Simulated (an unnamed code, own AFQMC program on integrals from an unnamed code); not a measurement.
**ZrB (sextet): quantum Monte Carlo beside coupled cluster, def2-TZVP**

How near does AFQMC come to the top of the ladder for ZrB (sextet)?

The runs use the unnamed code, Gaussian basis, and an in-house AFQMC program on its integrals; all values are calculated; def2-TZVP, frozen cores.

Plan: PBE (unrestricted); CCSD(T) on UHF; r2SCAN (unrestricted); PBE0 (unrestricted); B3LYP (unrestricted); CCSDT(Q) on UHF; wB97M-V (unrestricted); CCSD(T) on UHF; B2PLYP (unrestricted); CCSD(T) on UHF; Phaseless AFQMC, CISD trial on UHF; Phaseless AFQMC, single-determinant trial on UHF.

2 further runs of the same task are left out: 2 that didn't finish.

## (1) The geometry

The geometry is a PBE0/def2-TZVP stationary point (not a proven minimum) of the parent state, kept for this charge and spin. No spin-orbit coupling is included. Elements past krypton take def2 core potentials.

2 atoms, charge 0, spin multiplicity 6.

Atoms are counted from 1 here; the program's logs count them from 0.

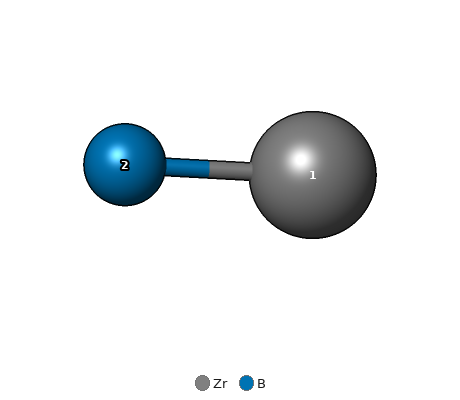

The geometry (zirconium grey, boron blue); atoms are numbered from 1 in the order of the file.

## (2) PBE (unrestricted)

in.yaml

```yaml
crystal:
  periodic: [false, false, false]
  atoms:
    - {symbol: Zr, position_ang: [0.000000, 0.000000, 0.000000]}
    - {symbol: B, position_ang: [0.000000, 0.000000, 2.018882]}
basis:
  gaussian: {orbitals: def2-TZVP}
magnetization: {spin_polarized: true, initial_magnetization: 5}
hamiltonian: {xc: {name: PBE}}
output: {orbitals: {seedname: orbitals}}
```

Launch:

```
> dft run in.yaml --threads 1 --pin off --events-out ev --progress --plain --max-ram 5632MiB --backend cpu
```

Log:

```text
Functional definition: PBE
  name "PBE"
  cite "Perdew, Burke & Ernzerhof, Phys. Rev. Lett. 77, 3865 (1996) doi:10.1103/PhysRevLett.77.3865"
  parent pbe
  parameter kappa = 0.804
  parameter beta = 0.06672455060314922
  exchange = pbe_x(kappa = kappa, mu = beta*pi^2/3)
  correlation = pbe_c(beta = beta)
490 factors; their error is unknown
mean field evaluation 1: about -1945.4481 eV, gradient 2.3e1 eV
mean field evaluation 2: about -1922.6708 eV, gradient 5.5e1 eV
mean field evaluation 4: about -1948.5612 eV, gradient 1.0e1 eV
mean field evaluation 8: about -1949.2768 eV, gradient 1.1e-1 eV
mean field evaluation 16: about -1949.2652 eV, gradient 1.7e0 eV
mean field evaluation 32: about -1949.2768 eV, gradient 2.9e-5 eV
mean field evaluation 64: about -1949.0722 eV, gradient 4.7e0 eV
mean field -1949.27684285 eV, -71.6346027075 hartree, gradient 1.8e-5 eV, S^2 8.751714; 7 other end points of the search recorded, 0 dependent functions left out
reference -1949.27688177 eV, -71.6346041378 hartree; 11, 6 occupied and 60, 65 virtual orbitals, 490 factors
Total energy: -1949.27688177 eV, -71.6346041378 hartree
```

Run time: 7 s. Hardware: 1 thread of AMD EPYC 7R13 (Zen 3), shared host; peak memory 1.5 GiB.

From the report: ⟨S²⟩ of the determinant 8.752 (pure sextet: 8.75).

## (3) CCSD(T) on UHF

Edit in.yaml of step 2 so:

```diff
@@ -8,3 +8,2 @@
 magnetization: {spin_polarized: true, initial_magnetization: 5}
-hamiltonian: {xc: {name: PBE}}
-output: {orbitals: {seedname: orbitals}}
+correlation: {method: ccsd_t, electrons: outside_noble_gas, hamiltonian_folder: ham}
```

Launch:

```
> dft run in.yaml --threads 1 --pin off --events-out ev --progress --plain --max-ram 16896MiB --backend cuda --devices 0, --max-vram 18GiB
```

Log:

```text
Functional definition: HF
  name "HF"
  cite "Fock, Z. Phys. 61, 126 (1930) doi:10.1007/BF01340294"
  parent pbe
  exchange = exact_x
  correlation = 0
562 factors; integrals over basis functions are off by at most 1.0e-3 eV
mean field evaluation 1: about -1931.4412 eV, gradient 1.4e1 eV
mean field evaluation 2: about -1931.4533 eV, gradient 1.4e1 eV
mean field evaluation 4: about -1932.8686 eV, gradient 1.9e0 eV
mean field evaluation 8: about -1932.9325 eV, gradient 3.0e-3 eV
mean field evaluation 16: about -1931.4836 eV, gradient 2.6e0 eV
mean field evaluation 32: about -1932.9272 eV, gradient 1.1e0 eV
mean field evaluation 64: about -1931.3532 eV, gradient 8.1e-2 eV
mean field evaluation 96: about -1932.9219 eV, gradient 5.3e-1 eV
mean field evaluation 128: about -1931.3945 eV, gradient 4.7e-1 eV
mean field evaluation 160: about -1932.9325 eV, gradient 5.3e-3 eV
mean field evaluation 192: about -1931.8615 eV, gradient 6.6e-4 eV
mean field evaluation 224: about -1930.8891 eV, gradient 2.7e0 eV
mean field evaluation 256: about -1930.6228 eV, gradient 1.7e-1 eV
mean field evaluation 288: about -1931.1492 eV, gradient 7.4e-2 eV
mean field evaluation 320: about -1931.0509 eV, gradient 4.2e-2 eV
mean field evaluation 352: about -1931.4100 eV, gradient 2.3e-2 eV
mean field evaluation 384: about -1930.9614 eV, gradient 7.0e-1 eV
mean field evaluation 416: about -1931.0103 eV, gradient 2.0e0 eV
mean field evaluation 448: about -1931.2302 eV, gradient 4.3e-3 eV
mean field evaluation 480: about -1931.0136 eV, gradient 7.3e-3 eV
mean field evaluation 512: about -1929.5692 eV, gradient 4.9e-1 eV
mean field evaluation 544: about -1932.8702 eV, gradient 1.9e0 eV
mean field evaluation 576: about -1930.9113 eV, gradient 9.5e-4 eV
mean field -1932.93252954 eV, -71.0339602718 hartree, gradient 9.8e-6 eV, S^2 8.759703; 25 other end points of the search recorded, 0 dependent functions left out
determinant -1932.93252954 eV, -71.0339602718 hartree, with singles and doubles -1936.60942798 eV, -71.1690837972 hartree
determinant -1931.86151846 eV, -70.9946013407 hartree, with singles and doubles -1935.36794188 eV, -71.1234600245 hartree
determinant -1931.41003570 eV, -70.9780096552 hartree, with singles and doubles -1935.18953013 eV, -71.1169035137 hartree
determinant -1931.35327459 eV, -70.9759237230 hartree, with singles and doubles -1934.72030690 eV, -71.0996598782 hartree
determinant -1931.23023548 eV, -70.9714021189 hartree, with singles and doubles -1934.73436657 eV, -71.1001765614 hartree
determinant -1931.21165973 eV, -70.9707194727 hartree, with singles and doubles -1934.74183539 eV, -71.1004510354 hartree
determinant -1931.14966822 eV, -70.9684413267 hartree, with singles and doubles -1934.38487872 eV, -71.0873331198 hartree
determinant -1931.05082801 eV, -70.9648090162 hartree, with singles and doubles -1934.48068510 eV, -71.0908539392 hartree
determinant -1931.01363351 eV, -70.9634421435 hartree, with singles and doubles -1934.35559012 eV, -71.0862567837 hartree
determinant -1930.93489237 eV, -70.9605484600 hartree, with singles and doubles -1933.92148534 eV, -71.0703037272 hartree
determinant -1930.91125194 eV, -70.9596796901 hartree, with singles and doubles -1933.91741008 eV, -71.0701539641 hartree
determinant -1930.64791389 eV, -70.9500021952 hartree, with singles and doubles -1933.74090545 eV, -71.0636675385 hartree
determinant -1930.61425709 eV, -70.9487653306 hartree, with singles and doubles -1933.51967918 eV, -71.0555376231 hartree
determinant -1930.60459968 eV, -70.9484104276 hartree, with singles and doubles -1933.51262910 eV, -71.0552785375 hartree
determinant -1929.58852640 eV, -70.9110704232 hartree, with singles and doubles -1932.48975386 eV, -71.0176885659 hartree
5 core orbitals not correlated: weight in the atoms' cores, before any rotation towards them, 0.994 or more for the frozen orbitals, at most 0.004 for the correlated occupied ones
reference -1932.93252954 eV, -71.0339602718 hartree; 6, 1 occupied and 60, 65 virtual orbitals, 562 factors
second order -3.14812804 eV of doubles, -0.00000000 eV of singles
cycle   1  -3.61519049 eV  change   -1.7e-1 eV  update   2.0e-2
cycle   2  -3.62411604 eV  change   -8.9e-3 eV  update   5.5e-3
cycle   3  -3.62510214 eV  change   -9.9e-4 eV  update   2.5e-3
cycle   4  -3.62643894 eV  change   -1.3e-3 eV  update   1.1e-3
cycle   5  -3.62667435 eV  change   -2.4e-4 eV  update   5.2e-4
cycle   6  -3.62684772 eV  change   -1.7e-4 eV  update   2.6e-4
cycle   7  -3.62695642 eV  change   -1.1e-4 eV  update   1.2e-4
cycle   8  -3.62701449 eV  change   -5.8e-5 eV  update   4.3e-5
cycle   9  -3.62701375 eV  change    7.4e-7 eV  update   1.7e-5
cycle  10  -3.62701731 eV  change   -3.6e-6 eV  update   6.2e-6
perturbative correction -0.22911497 eV, -0.0084198198 hartree
Total energy: -1936.78866181 eV, -71.1756705191 hartree
```

Run time: 8 s. Hardware: 1 × NVIDIA H100 80GB HBM3 with 1 thread of AMD EPYC 7R13 (Zen 3), shared host; peak host memory 1.5 GiB.

From the report: ⟨S²⟩ of the determinant 8.760 (pure sextet: 8.75); correlation -3.8561 eV; T1 0.034; largest double amplitude 0.05.

This run also writes the integrals to the folder ham.

## (4) r2SCAN (unrestricted)

Edit in.yaml of step 3 so:

```diff
@@ -8,2 +8,2 @@
 magnetization: {spin_polarized: true, initial_magnetization: 5}
-correlation: {method: ccsd_t, electrons: outside_noble_gas, hamiltonian_folder: ham}
+hamiltonian: {xc: {name: r2SCAN}}
```

Launch:

```
> dft run in.yaml --threads 1 --pin off --events-out ev --progress --plain --max-ram 5632MiB --backend cpu
```

Log:

```text
Functional definition: r2SCAN
  name "r2SCAN"
  cite "Furness, Kaplan, Ning, Perdew & Sun, J. Phys. Chem. Lett. 11, 8208 (2020) doi:10.1021/acs.jpclett.0c02405"
  cite "Furness, Kaplan, Ning, Perdew & Sun, J. Phys. Chem. Lett. 11, 9248 (2020) doi:10.1021/acs.jpclett.0c03077"
  parent r2scan
  parameter k0 = 0.174
  parameter k1 = 0.065
  parameter a1 = 4.9479
  exchange = r2scan_x(k0 = k0, k1 = k1, a1 = a1)
  correlation = r2scan_c
490 factors; their error is unknown
mean field evaluation 1: about -1947.3431 eV, gradient 2.1e1 eV
mean field evaluation 2: about -1937.0860 eV, gradient 4.1e1 eV
mean field evaluation 4: about -1950.1568 eV, gradient 5.2e0 eV
mean field evaluation 8: about -1950.3437 eV, gradient 8.2e-2 eV
mean field evaluation 16: about -1950.3437 eV, gradient 7.0e-5 eV
mean field evaluation 32: about -1948.7529 eV, gradient 1.4e0 eV
mean field evaluation 64: about -1948.7755 eV, gradient 8.8e-2 eV
mean field evaluation 96: about -1949.2102 eV, gradient 1.7e0 eV
mean field -1950.34372751 eV, -71.6738099956 hartree, gradient 9.7e-6 eV, S^2 8.754082; 6 other end points of the search recorded, 0 dependent functions left out
reference -1950.34374822 eV, -71.6738107567 hartree; 11, 6 occupied and 60, 65 virtual orbitals, 490 factors
Total energy: -1950.34374822 eV, -71.6738107567 hartree
```

It took 16 s on 1 thread of AMD EPYC 7R13 (Zen 3), shared host; peak memory 1.5 GiB.

From the report: ⟨S²⟩ of the determinant 8.754 (pure sextet: 8.75).

## (5) PBE0 (unrestricted)

Edit in.yaml of step 4 so:

```diff
@@ -8,2 +8,3 @@
 magnetization: {spin_polarized: true, initial_magnetization: 5}
-hamiltonian: {xc: {name: r2SCAN}}
+hamiltonian: {xc: {name: PBE0}}
+output: {orbitals: {seedname: orbitals}}
```

Same command.

Log:

```text
Functional definition: PBE0
  name "PBE0"
  cite "Adamo & Barone, J. Chem. Phys. 110, 6158 (1999) doi:10.1063/1.478522"
  cite "Perdew, Burke & Ernzerhof, Phys. Rev. Lett. 77, 3865 (1996) doi:10.1103/PhysRevLett.77.3865"
  parent pbe
  parameter a = 0.25
  parameter kappa = 0.804
  parameter beta = 0.06672455060314922
  exchange = (1 - a)*pbe_x(kappa = kappa, mu = beta*pi^2/3) + a*exact_x
  correlation = pbe_c(beta = beta)
568 factors; their error is unknown
mean field evaluation 1: about -1946.3719 eV, gradient 1.9e1 eV
mean field evaluation 2: about -1943.3101 eV, gradient 2.8e1 eV
mean field evaluation 4: about -1948.6889 eV, gradient 2.3e0 eV
mean field evaluation 8: about -1948.7509 eV, gradient 9.5e-2 eV
mean field evaluation 16: about -1948.7510 eV, gradient 5.5e-5 eV
mean field -1948.75097078 eV, -71.6152772654 hartree, gradient 5.4e-5 eV, S^2 8.752788; 1 other end points of the search recorded, 0 dependent functions left out
reference -1948.75100003 eV, -71.6152783404 hartree; 11, 6 occupied and 60, 65 virtual orbitals, 568 factors
Total energy: -1948.75100003 eV, -71.6152783404 hartree
```

Wall time 1.7 s (1 thread of AMD EPYC 7R13 (Zen 3), shared host); peak memory 1.5 GiB.

From the report: ⟨S²⟩ of the determinant 8.753 (pure sextet: 8.75).

## (6) B3LYP (unrestricted)

Edit in.yaml of step 5 so:

```diff
@@ -8,3 +8,2 @@
 magnetization: {spin_polarized: true, initial_magnetization: 5}
-hamiltonian: {xc: {name: PBE0}}
-output: {orbitals: {seedname: orbitals}}
+hamiltonian: {xc: {name: B3LYP}}
```

Launched as before.

Log:

```text
Functional definition: B3LYP
  name "B3LYP"
  cite "Stephens, Devlin, Chabalowski & Frisch, J. Phys. Chem. 98, 11623 (1994) doi:10.1021/j100096a001"
  cite "Becke, Phys. Rev. A 38, 3098 (1988) doi:10.1103/PhysRevA.38.3098"
  cite "Lee, Yang & Parr, Phys. Rev. B 37, 785 (1988) doi:10.1103/PhysRevB.37.785"
  cite "Vosko, Wilk & Nusair, Can. J. Phys. 58, 1200 (1980) doi:10.1139/p80-159"
  parameter a0 = 0.2
  parameter ax = 0.72
  parameter ac = 0.81
  exchange = (1 - a0 - ax)*slater_x + ax*b88_x + a0*exact_x
  correlation = (1 - ac)*vwn_rpa_c + ac*lyp_c
524 factors; their error is unknown
mean field evaluation 1: about -1947.5977 eV, gradient 2.0e1 eV
mean field evaluation 2: about -1940.9774 eV, gradient 3.6e1 eV
mean field evaluation 4: about -1950.2669 eV, gradient 3.5e0 eV
mean field evaluation 8: about -1950.3708 eV, gradient 8.3e-2 eV
mean field evaluation 16: about -1950.3709 eV, gradient 4.6e-5 eV
mean field -1950.37085383 eV, -71.6748068696 hartree, gradient 4.4e-5 eV, S^2 8.752359; 2 other end points of the search recorded, 0 dependent functions left out
reference -1950.37103016 eV, -71.6748133493 hartree; 11, 6 occupied and 60, 65 virtual orbitals, 524 factors
Total energy: -1950.37103016 eV, -71.6748133493 hartree
```

Run time: 1.8 s. Hardware: 1 thread of AMD EPYC 7R13 (Zen 3), shared host; peak memory 1.5 GiB.

From the report: ⟨S²⟩ of the determinant 8.752 (pure sextet: 8.75).

## (7) CCSDT(Q) on UHF

Edit in.yaml of step 6 so:

```diff
@@ -8,2 +8,2 @@
 magnetization: {spin_polarized: true, initial_magnetization: 5}
-hamiltonian: {xc: {name: B3LYP}}
+correlation: {method: ccsdt_q, electrons: outside_noble_gas}
```

Launch:

```
> dft run in.yaml --threads 1 --pin off --events-out ev --progress --plain --max-ram 16896MiB --backend cuda --devices 0, --max-vram 18GiB
```

Log:

```text
Functional definition: HF
  name "HF"
  cite "Fock, Z. Phys. 61, 126 (1930) doi:10.1007/BF01340294"
  parent pbe
  exchange = exact_x
  correlation = 0
988 factors; integrals over basis functions are off by at most 1.6e-7 eV
mean field evaluation 1: about -1931.4412 eV, gradient 1.4e1 eV
mean field evaluation 2: about -1931.4534 eV, gradient 1.4e1 eV
mean field evaluation 4: about -1932.8686 eV, gradient 1.9e0 eV
mean field evaluation 8: about -1932.9325 eV, gradient 3.0e-3 eV
mean field evaluation 16: about -1931.4836 eV, gradient 2.6e0 eV
mean field evaluation 32: about -1932.9272 eV, gradient 1.1e0 eV
mean field evaluation 64: about -1931.3532 eV, gradient 8.1e-2 eV
mean field evaluation 96: about -1932.5989 eV, gradient 2.4e0 eV
mean field evaluation 128: about -1931.3945 eV, gradient 4.7e-1 eV
mean field evaluation 160: about -1932.9325 eV, gradient 3.7e-3 eV
mean field evaluation 192: about -1931.8615 eV, gradient 6.5e-4 eV
mean field evaluation 224: about -1931.0890 eV, gradient 1.2e0 eV
mean field evaluation 256: about -1930.6138 eV, gradient 1.9e-1 eV
mean field evaluation 288: about -1931.1495 eV, gradient 3.9e-2 eV
mean field evaluation 320: about -1931.0508 eV, gradient 2.5e-3 eV
mean field evaluation 352: about -1931.4100 eV, gradient 1.0e-2 eV
mean field evaluation 384: about -1931.0056 eV, gradient 6.0e-1 eV
mean field evaluation 416: about -1931.0102 eV, gradient 2.0e0 eV
mean field evaluation 448: about -1931.2278 eV, gradient 5.5e-1 eV
mean field evaluation 480: about -1931.0136 eV, gradient 2.3e-2 eV
mean field evaluation 512: about -1929.4836 eV, gradient 1.1e0 eV
mean field evaluation 544: about -1932.4305 eV, gradient 8.6e0 eV
mean field evaluation 576: about -1931.0508 eV, gradient 3.0e-4 eV
mean field -1932.93253687 eV, -71.0339605413 hartree, gradient 9.8e-6 eV, S^2 8.759703; 25 other end points of the search recorded, 0 dependent functions left out
determinant -1932.93253687 eV, -71.0339605413 hartree, with singles and doubles -1936.60942994 eV, -71.1690838693 hartree
determinant -1931.86152916 eV, -70.9946017340 hartree, with singles and doubles -1935.36794784 eV, -71.1234602435 hartree
determinant -1931.41004343 eV, -70.9780099392 hartree, with singles and doubles -1935.18953288 eV, -71.1169036146 hartree
determinant -1931.35328254 eV, -70.9759240149 hartree, with singles and doubles -1934.72031318 eV, -71.0996601087 hartree
determinant -1931.23024302 eV, -70.9714023962 hartree, with singles and doubles -1934.73437194 eV, -71.1001767587 hartree
determinant -1931.21166737 eV, -70.9707197536 hartree, with singles and doubles -1934.74183922 eV, -71.1004511763 hartree
determinant -1931.14967431 eV, -70.9684415505 hartree, with singles and doubles -1934.38487827 eV, -71.0873331033 hartree
determinant -1931.05083577 eV, -70.9648093014 hartree, with singles and doubles -1934.48068147 eV, -71.0908538060 hartree
determinant -1931.01364038 eV, -70.9634423959 hartree, with singles and doubles -1934.35559446 eV, -71.0862569430 hartree
determinant -1930.93490094 eV, -70.9605487749 hartree, with singles and doubles -1933.92149694 eV, -71.0703041534 hartree
determinant -1930.91126075 eV, -70.9596800137 hartree, with singles and doubles -1933.91741623 eV, -71.0701541902 hartree
determinant -1930.64792391 eV, -70.9500025634 hartree, with singles and doubles -1933.74091251 eV, -71.0636677979 hartree
determinant -1930.61426340 eV, -70.9487655628 hartree, with singles and doubles -1933.51966638 eV, -71.0555371526 hartree
determinant -1930.60460609 eV, -70.9484106631 hartree, with singles and doubles -1933.51263312 eV, -71.0552786853 hartree
determinant -1929.58853489 eV, -70.9110707353 hartree, with singles and doubles -1932.48975960 eV, -71.0176887768 hartree
5 core orbitals not correlated: weight in the atoms' cores, before any rotation towards them, 0.994 or more for the frozen orbitals, at most 0.004 for the correlated occupied ones
reference -1932.93253687 eV, -71.0339605413 hartree; 6, 1 occupied and 60, 65 virtual orbitals, 988 factors
second order -3.14812283 eV of doubles, -0.00000000 eV of singles
cycle   1  -3.43144045 eV  change   -2.8e-1 eV  update   9.1e-2
cycle   2  -3.67570768 eV  change   -2.4e-1 eV  update   4.9e-2
cycle   3  -3.91219642 eV  change   -2.4e-1 eV  update   3.1e-2
cycle   4  -3.88353830 eV  change    2.9e-2 eV  update   1.2e-2
cycle   5  -3.88316297 eV  change    3.8e-4 eV  update   7.4e-3
cycle   6  -3.89119954 eV  change   -8.0e-3 eV  update   2.9e-3
cycle   7  -3.89125762 eV  change   -5.8e-5 eV  update   1.7e-3
cycle   8  -3.88990071 eV  change    1.4e-3 eV  update   7.1e-4
cycle   9  -3.89062352 eV  change   -7.2e-4 eV  update   4.0e-4
cycle  10  -3.89072926 eV  change   -1.1e-4 eV  update   2.3e-4
cycle  11  -3.89068743 eV  change    4.2e-5 eV  update   1.5e-4
cycle  12  -3.89077326 eV  change   -8.6e-5 eV  update   8.4e-5
cycle  13  -3.89074943 eV  change    2.4e-5 eV  update   5.2e-5
cycle  14  -3.89081581 eV  change   -6.6e-5 eV  update   2.9e-5
cycle  15  -3.89082137 eV  change   -5.6e-6 eV  update   1.3e-5
cycle  16  -3.89081717 eV  change    4.2e-6 eV  update   7.0e-6
cycle  17  -3.89081344 eV  change    3.7e-6 eV  update   3.6e-6
cycle  18  -3.89081089 eV  change    2.6e-6 eV  update   1.9e-6
cycle  19  -3.89081076 eV  change    1.3e-7 eV  update   1.1e-6
cycle  20  -3.89081153 eV  change   -7.7e-7 eV  update   5.7e-7
cycle  21  -3.89081182 eV  change   -2.9e-7 eV  update   3.2e-7
perturbative correction -0.01644843 eV, -0.0006044688 hartree
Total energy: -1936.83979713 eV, -71.1775497072 hartree
```

Wall time 19 s (1 × NVIDIA H100 80GB HBM3 with 1 thread of AMD EPYC 7R13 (Zen 3), shared host); peak host memory 1.5 GiB.

From the report: ⟨S²⟩ of the determinant 8.760 (pure sextet: 8.75); correlation -3.9073 eV; T1 0.034; largest double amplitude 0.05.

## (8) wB97M-V (unrestricted)

Edit in.yaml of step 7 so:

```diff
@@ -8,2 +8,3 @@
 magnetization: {spin_polarized: true, initial_magnetization: 5}
-correlation: {method: ccsdt_q, electrons: outside_noble_gas}
+hamiltonian: {xc: {name: wB97M-V}}
+output: {orbitals: {seedname: orbitals}}
```

Launch:

```
> dft run in.yaml --threads 1 --pin off --events-out ev --progress --plain --max-ram 5632MiB --backend cpu
```

Log:

```text
Functional definition: wB97M-V
  name "wB97M-V"
  cite "Mardirossian & Head-Gordon, J. Chem. Phys. 144, 214110 (2016) doi:10.1063/1.4952647"
  cite "Becke, J. Chem. Phys. 107, 8554 (1997) doi:10.1063/1.475007"
  cite "Vydrov & Van Voorhis, J. Chem. Phys. 133, 244103 (2010) doi:10.1063/1.3521275"
  # Of w^i u^j: cxij and so on, Table III.
  parameter omega = 0.3/bohr
  parameter cx = 0.15
  parameter cx01 = 1.007
  parameter cx10 = 0.259
  parameter css00 = 0.443
  parameter css04 = -1.437
  parameter css10 = -4.535
  parameter css20 = -3.390
  parameter css43 = 4.278
  parameter cos00 = 1.000
  parameter cos10 = 1.358
  parameter cos20 = 2.924
  parameter cos21 = -8.812
  parameter cos60 = -1.390
  parameter cos61 = 9.142
  parameter b = 6.0
  parameter c = 0.01
  gx(w, u) = 1 - cx + cx01*u + cx10*w
  gss(w, u) = css00 + css04*u^4 + css10*w + css20*w^2 + css43*w^4*u^3
  gos(w, u) = cos00 + cos10*w + (cos20 + cos21*u)*w^2 + (cos60 + cos61*u)*w^6
  exchange = spin_sum(e_x_unif_sr(omega)*gx(b97_w, b97_u_x)) + cx*exact_x_sr(omega) + exact_x_lr(omega)
  correlation = spin_sum(e_c_pw_mod_same_spin*gss(b97_w, b97_u_same))
      + integral(e_c_pw_mod_opposite_spin*gos(b97_w_opposite, b97_u_opposite)) + vv10(b, c)
521 factors; their error is unknown
142 factors; integrals over basis functions are off by at most 6.2e-5 eV
mean field evaluation 1: about -1945.6343 eV, gradient 1.5e1 eV
mean field evaluation 2: about -1946.3433 eV, gradient 1.1e1 eV
mean field evaluation 4: about -1947.0450 eV, gradient 7.4e-1 eV
mean field evaluation 8: about -1947.0547 eV, gradient 5.1e-2 eV
mean field evaluation 16: about -1947.0677 eV, gradient 5.6e-4 eV
mean field evaluation 32: about -1947.0677 eV, gradient 4.7e-5 eV
mean field -1947.06773047 eV, -71.5534193249 hartree, gradient 4.7e-5 eV, S^2 8.753501; 2 other end points of the search recorded, 0 dependent functions left out
reference -1947.06776556 eV, -71.5534206144 hartree; 11, 6 occupied and 60, 65 virtual orbitals, 521 factors
Total energy: -1947.06776556 eV, -71.5534206144 hartree
```

Wall time 9.5 s (1 thread of AMD EPYC 7R13 (Zen 3), shared host); peak memory 1.5 GiB.

From the report: ⟨S²⟩ of the determinant 8.754 (pure sextet: 8.75).

(Part 1 of 2 ends here.)
